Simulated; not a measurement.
# Magnetic order in a calculation of GdAlGa

GdAlGa, hexagonal, space group P6̄m2 (No. 187). Collinear spins, PBEsol+U. Red arrows stand for moments up, blue ones for moments down; the arrows' direction in space is only a way to draw them. Other atoms are drawn small. Thin lines mark a cell that repeats in the calculation.

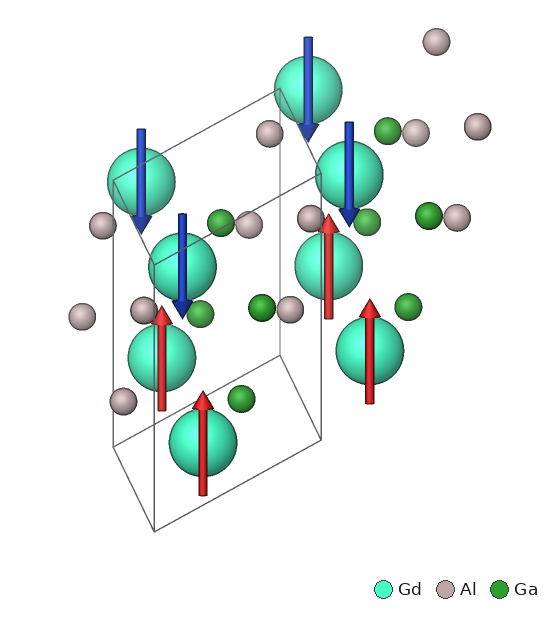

The Gd atoms carry 7.16 μB each, as the program attributes them to the atoms. Counted once each, as many moments point up as down, so the order is antiferromagnetic; the picture shows some atoms more than once. Seen from any one Gd atom, both Gd at 3.71 Å are antiparallel; of the 6 Gd at 4.45 Å, 2 are parallel and 4 antiparallel; of the 12 Gd at 5.80 Å, 8 are parallel and 4 antiparallel. One run doesn't tell whether another order has a lower energy.

Cost of the run (SCF, PBEsol+U, spin-polarised, GdAlGa, 6 atoms, k-mesh 10×5×10, cutoff 420 eV): 21 s of wall time on 4 threads of Arm Neoverse V2, shared host.
